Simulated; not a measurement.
## Molecular dynamics of CH₃NSe₂

The run: molecular dynamics of CH₃NSe₂. Method and program: RKS r2SCAN/def2-SVP.

The geometry comes from this level: PBE0-D4/def2-TZVP. Figures and captions count atoms from 1; the log counts them from 0 in places.

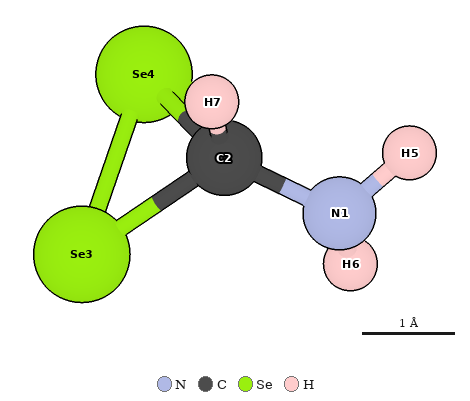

Figure 1. The starting structure (ball-and-stick view, seen at an oblique angle; atoms are numbered from 1 in the order of the input). Bond lengths as drawn: C–H 1.08 Å, C–N 1.39 Å, C–Se 1.93 to 2.01 Å, H–N 1.01 Å and Se–Se 2.35 Å.

Input:
```yaml
crystal:
  periodic: [false, false, false]
  atoms:
    - {symbol: N, position_ang: [-0.414072, 0.955299, -0.193211]}
    - {symbol: C, position_ang: [0.421292, -0.158513, -0.143180]}
    - {symbol: Se, position_ang: [-0.132872, -1.754343, -1.069848]}
    - {symbol: Se, position_ang: [0.229410, -1.600443, 1.247455]}
    - {symbol: H, position_ang: [-0.126377, 1.690338, 0.439226]}
    - {symbol: H, position_ang: [-1.387858, 0.723311, -0.050767]}
    - {symbol: H, position_ang: [1.471676, 0.076252, -0.275275]}
basis:
  gaussian: {orbitals: def2-SVP}
hamiltonian: {xc: {name: r2SCAN}}
md: {timestep: 1 fs, n_steps: 20, ensemble: nve, temperature: 1500, initial_velocities: maxwell_boltzmann, seed: 988}
```

Machine: 4 threads of Arm Neoverse V1, 23 GiB of memory available, shared host.

Launched with:
```bash
dft run in.yaml --threads 4 --pin off --events-out ev --progress --plain --max-ram 10444MiB
```

Output:
```
Functional definition: r2SCAN
  name "r2SCAN"
  cite "Furness, Kaplan, Ning, Perdew & Sun, J. Phys. Chem. Lett. 11, 8208 (2020) doi:10.1021/acs.jpclett.0c02405"
  cite "Furness, Kaplan, Ning, Perdew & Sun, J. Phys. Chem. Lett. 11, 9248 (2020) doi:10.1021/acs.jpclett.0c03077"
  parent r2scan
  parameter k0 = 0.174
  parameter k1 = 0.065
  parameter a1 = 4.9479
  exchange = r2scan_x(k0 = k0, k1 = k1, a1 = a1)
  correlation = r2scan_c
1196 factors; their error is unknown
mean field evaluation 1: about -133248.8539 eV, gradient 5.4e1 eV
mean field evaluation 2: about -133184.5241 eV, gradient 1.3e2 eV
mean field evaluation 4: about -133255.1843 eV, gradient 8.2e0 eV
mean field evaluation 8: about -133255.3374 eV, gradient 6.5e-2 eV
mean field evaluation 16: about -133255.1255 eV, gradient 1.9e-4 eV
mean field -133255.12550401 eV, -4897.0355387043 hartree, gradient 5.1e-5 eV, S^2 0.000000; 0 other end points of the search recorded, 0 dependent functions left out
the calculation of the forces begins
reference -133255.12551194 eV, -4897.0355389958 hartree; 42, 42 occupied and 65, 65 virtual orbitals, 1196 factors
md step     0: t =     0.00 fs  T =  1500.0 K  F+E_penalty+E_count = -133255.12550401 eV  E_kin = 0.969450 eV  conserved = -133254.15605402 eV  (29 SCF iters)
these checks for a lower state are left out or cut short: starts, cluster_reference, orbital_swaps, neighbouring_geometries, increment
1196 factors; their error is unknown
mean field -133255.09610640 eV, -4897.0344583620 hartree, gradient 1.5e-5 eV, S^2 0.000000; 0 other end points of the search recorded, 0 dependent functions left out
[... from here on the field's lines of each further geometry are left out, up to the last ...]
md step     1: t =     1.00 fs  T =  1455.2 K  F+E_penalty+E_count = -133255.09610640 eV  E_kin = 0.940466 eV  conserved = -133254.15564087 eV  (31 SCF iters)
md step     2: t =     2.00 fs  T =  1326.5 K  F+E_penalty+E_count = -133255.01140321 eV  E_kin = 0.857330 eV  conserved = -133254.15407362 eV  (31 SCF iters)
md step     3: t =     3.00 fs  T =  1154.2 K  F+E_penalty+E_count = -133254.89800181 eV  E_kin = 0.745973 eV  conserved = -133254.15202831 eV  (32 SCF iters)
md step     4: t =     4.00 fs  T =   988.3 K  F+E_penalty+E_count = -133254.78933268 eV  E_kin = 0.638752 eV  conserved = -133254.15058116 eV  (32 SCF iters)
md step     5: t =     5.00 fs  T =   864.0 K  F+E_penalty+E_count = -133254.70867756 eV  E_kin = 0.558422 eV  conserved = -133254.15025581 eV  (32 SCF iters)
md step     6: t =     6.00 fs  T =   791.8 K  F+E_penalty+E_count = -133254.66205528 eV  E_kin = 0.511772 eV  conserved = -133254.15028355 eV  (32 SCF iters)
md step     7: t =     7.00 fs  T =   771.8 K  F+E_penalty+E_count = -133254.64899128 eV  E_kin = 0.498795 eV  conserved = -133254.15019651 eV  (32 SCF iters)
md step     8: t =     8.00 fs  T =   801.3 K  F+E_penalty+E_count = -133254.66877320 eV  E_kin = 0.517890 eV  conserved = -133254.15088290 eV  (32 SCF iters)
md step     9: t =     9.00 fs  T =   863.6 K  F+E_penalty+E_count = -133254.71026293 eV  E_kin = 0.558126 eV  conserved = -133254.15213715 eV  (32 SCF iters)
md step    10: t =    10.00 fs  T =   929.9 K  F+E_penalty+E_count = -133254.75422419 eV  E_kin = 0.600987 eV  conserved = -133254.15323719 eV  (32 SCF iters)
md step    11: t =    11.00 fs  T =   972.5 K  F+E_penalty+E_count = -133254.78282715 eV  E_kin = 0.628532 eV  conserved = -133254.15429484 eV  (32 SCF iters)
md step    12: t =    12.00 fs  T =   968.9 K  F+E_penalty+E_count = -133254.78085925 eV  E_kin = 0.626215 eV  conserved = -133254.15464410 eV  (32 SCF iters)
md step    13: t =    13.00 fs  T =   913.4 K  F+E_penalty+E_count = -133254.74431486 eV  E_kin = 0.590313 eV  conserved = -133254.15400219 eV  (32 SCF iters)
md step    14: t =    14.00 fs  T =   820.2 K  F+E_penalty+E_count = -133254.68326777 eV  E_kin = 0.530084 eV  conserved = -133254.15318334 eV  (33 SCF iters)
md step    15: t =    15.00 fs  T =   709.1 K  F+E_penalty+E_count = -133254.61080859 eV  E_kin = 0.458314 eV  conserved = -133254.15249429 eV  (32 SCF iters)
md step    16: t =    16.00 fs  T =   598.7 K  F+E_penalty+E_count = -133254.53851135 eV  E_kin = 0.386932 eV  conserved = -133254.15157927 eV  (32 SCF iters)
md step    17: t =    17.00 fs  T =   509.2 K  F+E_penalty+E_count = -133254.48006740 eV  E_kin = 0.329064 eV  conserved = -133254.15100344 eV  (32 SCF iters)
md step    18: t =    18.00 fs  T =   453.0 K  F+E_penalty+E_count = -133254.44403214 eV  E_kin = 0.292779 eV  conserved = -133254.15125308 eV  (30 SCF iters)
md step    19: t =    19.00 fs  T =   427.3 K  F+E_penalty+E_count = -133254.42777665 eV  E_kin = 0.276132 eV  conserved = -133254.15164447 eV  (33 SCF iters)
the calculation of the forces begins
reference -133254.42677694 eV, -4897.0098609581 hartree; 42, 42 occupied and 65, 65 virtual orbitals, 1196 factors
1196 factors; their error is unknown
mean field evaluation 192: about -133254.4267 eV, gradient 2.2e-1 eV
mean field -133254.42676923 eV, -4897.0098606745 hartree, gradient 1.1e-5 eV, S^2 0.000000; 1 other end points of the search recorded, 0 dependent functions left out
the calculation of the forces begins
reference -133254.42677694 eV, -4897.0098609581 hartree; 42, 42 occupied and 65, 65 virtual orbitals, 1196 factors
md step    20: t =    20.00 fs  T =   425.9 K  F+E_penalty+E_count = -133254.42676923 eV  E_kin = 0.275244 eV  conserved = -133254.15152490 eV  (30 SCF iters)
```

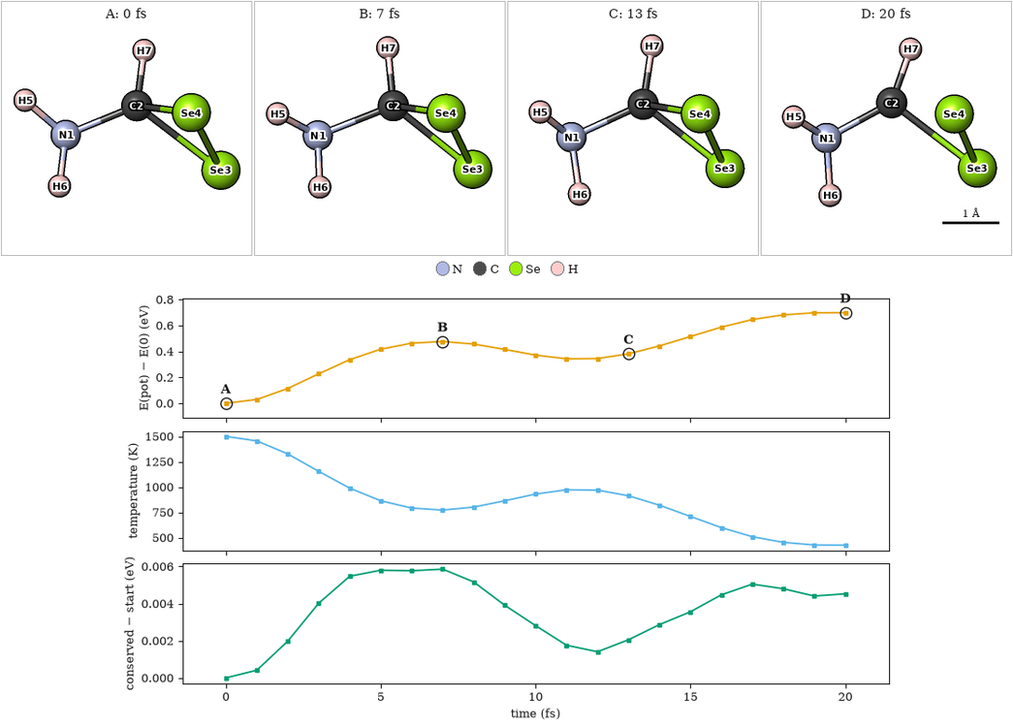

Figure 2. Frames of the molecular dynamics (ball-and-stick, seen at a tilt) above the curves, on which the letters mark them. The trajectory kept here has 21 frames over 20 fs. The temperature starts at 1500 K, ranges from 426 to 1500 K and averages 703 K over the second half. The potential energy ends 0.699 eV above its first value. The conserved quantity stays within 0.0059 eV. After an unweighted best fit of the last frame on the first, the root-mean-square displacement is 0.26 Å.

```
Total energy: -133254.42677694 eV, -4897.0098609581 hartree
Atom 0 at    -0.437321     0.945966    -0.310199 Å, force    -0.434851     1.374716    -0.025359 eV/Å
Atom 1 at     0.496855    -0.001869    -0.339155 Å, force    -1.360419    -3.736238    -0.077008 eV/Å
Atom 2 at    -0.131564    -1.714602    -0.991293 Å, force    -0.156316    -0.325111    -2.111361 eV/Å
Atom 3 at     0.223277    -1.656342     1.226365 Å, force     0.493513     0.537872     1.394824 eV/Å
Atom 4 at    -0.420484     1.382104     0.596931 Å, force    -0.458970     0.942580     0.229725 eV/Å
Atom 5 at    -1.374027     0.642452    -0.618920 Å, force     0.579786     0.139851     0.409853 eV/Å
Atom 6 at     1.552613    -0.005622    -0.406004 Å, force     1.337255     1.066331     0.179327 eV/Å
Dipole moment:    -0.133660     0.580983    -0.090244 e Å
```

Trajectory as extended XYZ (Å, eV, eV/Å), 21 frames, from step=0 to step=20:
```
7
Properties=species:S:1:pos:R:3:forces:R:3 step=0 time_fs=0.0 energy=-133255.12550 temperature=1500.0
N    -0.4141    0.9553   -0.1932    0.2087  -0.1595  -0.2586
C     0.4213   -0.1585   -0.1432   -0.2803   0.3063  -0.0797
Se   -0.1329   -1.7543   -1.0698   -0.1276  -0.2171  -0.4459
Se    0.2294   -1.6004    1.2475    0.0102  -0.2437   0.5725
H    -0.1264    1.6903    0.4392    0.0942   0.2563   0.1915
H    -1.3879    0.7233   -0.0508   -0.3309  -0.0640   0.0628
H     1.4717    0.0763   -0.2753    0.4256   0.1217  -0.0426
7
Properties=species:S:1:pos:R:3:forces:R:3 step=1 time_fs=1.0 energy=-133255.09611 temperature=1455.2
N    -0.4121    0.9612   -0.2013   -0.8561  -0.5527  -0.0348
C     0.4271   -0.1675   -0.1611   -0.3543   1.1676   0.2670
Se   -0.1325   -1.7514   -1.0640   -0.1522  -0.3449  -0.6741
Se    0.2288   -1.6035    1.2454    0.0734  -0.1840   0.6154
H    -0.1862    1.6871    0.4738    0.3460   0.0084   0.0757
H    -1.4018    0.7059   -0.0548    0.4728   0.0799  -0.1789
H     1.4676    0.1231   -0.2741    0.4705  -0.1743  -0.0704
7
Properties=species:S:1:pos:R:3:forces:R:3 step=2 time_fs=2.0 energy=-133255.01140 temperature=1326.5
N    -0.4107    0.9668   -0.2094   -1.5735  -0.6666   0.3412
C     0.4326   -0.1756   -0.1788   -0.1770   2.0097   0.6135
Se   -0.1321   -1.7484   -1.0583   -0.1894  -0.5032  -0.9144
Se    0.2281   -1.6065    1.2434    0.1308  -0.1228   0.6583
H    -0.2427    1.6840    0.5091    0.5388  -0.3912  -0.2374
H    -1.4112    0.6892   -0.0606    0.9736   0.1872  -0.3757
H     1.4680    0.1682   -0.2737    0.2967  -0.5131  -0.0856
7
Properties=species:S:1:pos:R:3:forces:R:3 step=3 time_fs=3.0 energy=-133254.89800 temperature=1154.2
N    -0.4104    0.9719   -0.2173   -1.8763  -0.6584   0.7063
C     0.4379   -0.1820   -0.1959    0.0993   2.7786   0.9453
Se   -0.1317   -1.7455   -1.0527   -0.2362  -0.6799  -1.1557
Se    0.2275   -1.6095    1.2415    0.1820  -0.0588   0.7003
H    -0.2941    1.6771    0.5421    0.7238  -0.7449  -0.5881
H    -1.4113    0.6743   -0.0699    1.0697   0.2168  -0.5052
H     1.4713    0.2085   -0.2740    0.0376  -0.8534  -0.1029
7
Properties=species:S:1:pos:R:3:forces:R:3 step=4 time_fs=4.0 energy=-133254.78933 temperature=988.3
N    -0.4113    0.9765   -0.2247   -1.7646  -0.6600   0.9172
C     0.4434   -0.1862   -0.2124    0.3144   3.4017   1.2436
Se   -0.1313   -1.7427   -1.0472   -0.2868  -0.8573  -1.3858
Se    0.2269   -1.6126    1.2397    0.2276   0.0088   0.7410
H    -0.3385    1.6631    0.5695    0.9025  -0.9141  -0.8215
H    -1.4011    0.6614   -0.0841    0.7734   0.1515  -0.5665
H     1.4749    0.2405   -0.2753   -0.1665  -1.1308  -0.1281
7
Properties=species:S:1:pos:R:3:forces:R:3 step=5 time_fs=5.0 energy=-133254.70868 temperature=864.0
N    -0.4135    0.9807   -0.2315   -1.2721  -0.7239   0.9024
C     0.4490   -0.1877   -0.2278    0.3649   3.8145   1.4865
Se   -0.1310   -1.7400   -1.0419   -0.3337  -1.0159  -1.5931
Se    0.2263   -1.6156    1.2379    0.2685   0.0802   0.7808
H    -0.3743    1.6404    0.5891    1.0458  -0.8563  -0.8493
H    -1.3836    0.6501   -0.1037    0.1570  -0.0078  -0.5704
H     1.4770    0.2618   -0.2779   -0.2304  -1.2909  -0.1569
7
Properties=species:S:1:pos:R:3:forces:R:3 step=6 time_fs=6.0 energy=-133254.66205 temperature=791.8
N    -0.4166    0.9844   -0.2376   -0.5435  -0.8765   0.6568
C     0.4550   -0.1861   -0.2420    0.2042   3.9742   1.6563
Se   -0.1308   -1.7374   -1.0367   -0.3700  -1.1383  -1.7687
Se    0.2258   -1.6187    1.2363    0.3056   0.1541   0.8204
H    -0.4001    1.6094    0.6005    1.1200  -0.5940  -0.6415
H    -1.3645    0.6386   -0.1288   -0.5939  -0.2163  -0.5419
H     1.4768    0.2707   -0.2820   -0.1225  -1.3033  -0.1815
7
Properties=species:S:1:pos:R:3:forces:R:3 step=7 time_fs=7.0 energy=-133254.64899 temperature=771.8
N    -0.4200    0.9875   -0.2433    0.1078  -1.1663   0.2363
C     0.4612   -0.1813   -0.2549   -0.1690   3.8662   1.7427
Se   -0.1306   -1.7350   -1.0318   -0.3908  -1.2128  -1.9076
Se    0.2253   -1.6217    1.2347    0.3395   0.2287   0.8604
H    -0.4152    1.5728    0.6058    1.0997  -0.1965  -0.2263
H    -1.3511    0.6251   -0.1590   -1.1359  -0.3542  -0.5105
H     1.4754    0.2671   -0.2878    0.1487  -1.1651  -0.1950
7
Properties=species:S:1:pos:R:3:forces:R:3 step=8 time_fs=8.0 energy=-133254.66877 temperature=801.3
N    -0.4234    0.9898   -0.2489    0.3585  -1.6071  -0.2365
C     0.4672   -0.1734   -0.2664   -0.6948   3.5171   1.7429
Se   -0.1304   -1.7327   -1.0272   -0.3953  -1.2365  -2.0099
Se    0.2248   -1.6247    1.2333    0.3702   0.3006   0.9017
H    -0.4197    1.5343    0.6089    0.9768   0.2141   0.2686
H    -1.3486    0.6082   -0.1942   -1.1384  -0.2790  -0.4735
H     1.4755    0.2523   -0.2954    0.5230  -0.9092  -0.1933
7
Properties=species:S:1:pos:R:3:forces:R:3 step=9 time_fs=9.0 energy=-133254.71026 temperature=863.6
N    -0.4265    0.9909   -0.2546    0.1879  -2.0554  -0.5668
C     0.4726   -0.1627   -0.2765   -1.2197   3.0040   1.6602
Se   -0.1303   -1.7306   -1.0227   -0.3869  -1.2150  -2.0802
Se    0.2244   -1.6277    1.2320    0.3967   0.3660   0.9452
H    -0.4149    1.4978    0.6145    0.7650   0.4832   0.6002
H    -1.3570    0.5886   -0.2338   -0.6034   0.0273  -0.3839
H     1.4806    0.2289   -0.3049    0.8603  -0.6100  -0.1747
7
Properties=species:S:1:pos:R:3:forces:R:3 step=10 time_fs=10.0 energy=-133254.75422 temperature=929.9
N    -0.4295    0.9907   -0.2606   -0.1109  -2.2712  -0.5602
C     0.4771   -0.1496   -0.2853   -1.5160   2.4257   1.5027
Se   -0.1302   -1.7286   -1.0186   -0.3718  -1.1591  -2.1253
Se    0.2240   -1.6306    1.2308    0.4181   0.4214   0.9922
H    -0.4027    1.4660    0.6259    0.4891   0.5184   0.5397
H    -1.3712    0.5693   -0.2772    0.1314   0.4204  -0.2107
H     1.4939    0.1996   -0.3161    0.9600  -0.3557  -0.1385
7
Properties=species:S:1:pos:R:3:forces:R:3 step=11 time_fs=11.0 energy=-133254.78283 temperature=972.5
N    -0.4326    0.9889   -0.2671   -0.2421  -2.1463  -0.1980
C     0.4803   -0.1345   -0.2929   -1.4146   1.8341   1.2823
Se   -0.1301   -1.7267   -1.0146   -0.3559  -1.0797  -2.1520
Se    0.2237   -1.6334    1.2297    0.4340   0.4649   1.0432
H    -0.3859    1.4391    0.6425    0.1734   0.3778   0.0909
H    -1.3841    0.5540   -0.3225    0.7182   0.7317   0.0178
H     1.5164    0.1669   -0.3286    0.6870  -0.1825  -0.0842
7
Properties=species:S:1:pos:R:3:forces:R:3 step=12 time_fs=12.0 energy=-133254.78086 temperature=968.9
N    -0.4358    0.9856   -0.2737   -0.0863  -1.7532   0.3278
C     0.4824   -0.1180   -0.2994   -0.9505   1.2038   1.0159
Se   -0.1302   -1.7250   -1.0110   -0.3413  -0.9847  -2.1657
Se    0.2234   -1.6363    1.2287    0.4448   0.4974   1.0974
H    -0.3674    1.4158    0.6600   -0.1528   0.2124  -0.5022
H    -1.3901    0.5457   -0.3677    0.9807   0.8718   0.2408
H     1.5455    0.1325   -0.3419    0.1053  -0.0474  -0.0141
7
Properties=species:S:1:pos:R:3:forces:R:3 step=13 time_fs=13.0 energy=-133254.74431 temperature=913.4
N    -0.4391    0.9811   -0.2801    0.3454  -1.2079   0.7934
C     0.4838   -0.1005   -0.3051   -0.3316   0.4900   0.7260
Se   -0.1302   -1.7234   -1.0076   -0.3272  -0.8807  -2.1701
Se    0.2232   -1.6390    1.2279    0.4521   0.5219   1.1526
H    -0.3504    1.3946    0.6726   -0.4525   0.1404  -0.9669
H    -1.3868    0.5457   -0.4106    0.8741   0.8230   0.4014
H     1.5756    0.0976   -0.3554   -0.5604   0.1132   0.0637
7
Properties=species:S:1:pos:R:3:forces:R:3 step=14 time_fs=14.0 energy=-133254.68327 temperature=820.2
N    -0.4421    0.9758   -0.2859    0.9868  -0.5928   1.0705
C     0.4849   -0.0826   -0.3103    0.2215  -0.3082   0.4383
Se   -0.1303   -1.7219   -1.0045   -0.3121  -0.7739  -2.1680
Se    0.2230   -1.6417    1.2272    0.4575   0.5415   1.2059
H    -0.3377    1.3747    0.6760   -0.6909   0.2055  -1.1413
H    -1.3751    0.5537   -0.4497    0.4230   0.6062   0.4574
H     1.6003    0.0638   -0.3682   -1.0858   0.3217   0.1372
7
Properties=species:S:1:pos:R:3:forces:R:3 step=15 time_fs=15.0 energy=-133254.61081 temperature=709.1
N    -0.4445    0.9701   -0.2910    1.7004   0.0115   1.1034
C     0.4861   -0.0649   -0.3150    0.5697  -1.1442   0.1788
Se   -0.1304   -1.7205   -1.0016   -0.2951  -0.6711  -2.1613
Se    0.2229   -1.6443    1.2267    0.4621   0.5580   1.2542
H    -0.3317    1.3568    0.6685   -0.8412   0.4057  -0.9647
H    -1.3593    0.5674   -0.4843   -0.2558   0.2834   0.3939
H     1.6147    0.0331   -0.3798   -1.3401   0.5567   0.1957
7
Properties=species:S:1:pos:R:3:forces:R:3 step=16 time_fs=16.0 energy=-133254.53851 temperature=598.7
N    -0.4457    0.9643   -0.2954    2.2156   0.4824   0.8532
C     0.4879   -0.0482   -0.3197    0.6411  -1.9492  -0.0277
Se   -0.1306   -1.7192   -0.9990   -0.2756  -0.5781  -2.1519
Se    0.2229   -1.6468    1.2263    0.4665   0.5705   1.2951
H    -0.3336    1.3427    0.6517   -0.8899   0.7148  -0.4550
H    -1.3460    0.5838   -0.5152   -0.8881  -0.0210   0.2544
H     1.6162    0.0077   -0.3894   -1.2696   0.7806   0.2320
7
Properties=species:S:1:pos:R:3:forces:R:3 step=17 time_fs=17.0 energy=-133254.48007 temperature=509.2
N    -0.4454    0.9589   -0.2991    2.2024   0.7141   0.3402
C     0.4901   -0.0330   -0.3243    0.3981  -2.6521  -0.1592
Se   -0.1308   -1.7180   -0.9967   -0.2528  -0.4982  -2.1412
Se    0.2229   -1.6493    1.2261    0.4714   0.5764   1.3279
H    -0.3441    1.3355    0.6306   -0.8479   1.0652   0.2423
H    -1.3412    0.6001   -0.5437   -1.1100  -0.1632   0.1482
H     1.6055   -0.0102   -0.3969   -0.8610   0.9579   0.2418
7
Properties=species:S:1:pos:R:3:forces:R:3 step=18 time_fs=18.0 energy=-133254.44403 temperature=453.0
N    -0.4436    0.9540   -0.3026    1.5663   0.7805  -0.2028
C     0.4927   -0.0200   -0.3291   -0.1456  -3.1947  -0.2019
Se   -0.1310   -1.7168   -0.9946   -0.2258  -0.4315  -2.1303
Se    0.2230   -1.6517    1.2260    0.4773   0.5727   1.3538
H    -0.3628    1.3385    0.6118   -0.7537   1.3159   0.7884
H    -1.3470    0.6148   -0.5707   -0.7661  -0.1071   0.1662
H     1.5867   -0.0190   -0.4020   -0.1524   1.0642   0.2265
7
Properties=species:S:1:pos:R:3:forces:R:3 step=19 time_fs=19.0 energy=-133254.42778 temperature=427.3
N    -0.4406    0.9497   -0.3063    0.5720   0.9428  -0.3751
C     0.4951   -0.0095   -0.3341   -0.8441  -3.5519  -0.1633
Se   -0.1313   -1.7157   -0.9928   -0.1936  -0.3751  -2.1201
Se    0.2231   -1.6541    1.2261    0.4848   0.5588   1.3755
H    -0.3886    1.3541    0.6005   -0.6332   1.2930   0.7993
H    -1.3601    0.6284   -0.5962   -0.0802   0.0376   0.2859
H     1.5663   -0.0175   -0.4049    0.6944   1.0949   0.1977
7
Properties=species:S:1:pos:R:3:forces:R:3 step=20 time_fs=20.0 energy=-133254.42677 temperature=425.9
N    -0.4373    0.9460   -0.3102   -0.4349   1.3747  -0.0254
C     0.4969   -0.0019   -0.3392   -1.3604  -3.7362  -0.0770
Se   -0.1316   -1.7146   -0.9913   -0.1563  -0.3251  -2.1114
Se    0.2233   -1.6563    1.2264    0.4935   0.5379   1.3948
H    -0.4205    1.3821    0.5969   -0.4590   0.9426   0.2297
H    -1.3740    0.6425   -0.6189    0.5798   0.1399   0.4099
H     1.5526   -0.0056   -0.4060    1.3373   1.0663   0.1793
```

Summary:

| quantity | value |
| --- | --- |
| outcome | finished |
| mean temperature over the second half | 703 K |
| trajectory | 20 steps, 20 fs |
| ensemble | nve |
| temperature in the input | 1500 K |
| time step | 1 fs |
| potential energy (last step) | −133254.4268 eV |
| SCF solution under orbital rotations (last step) | stable |
| largest force (length of the vector) (last step) | 3.977 eV/Å |
| dipole moment (last step) | 2.90 D |
| wall time | 50 s (CPU time 3.2 min) |
| peak memory | 0.19 GiB |

Remarks:

So short a trajectory is not equilibrated.
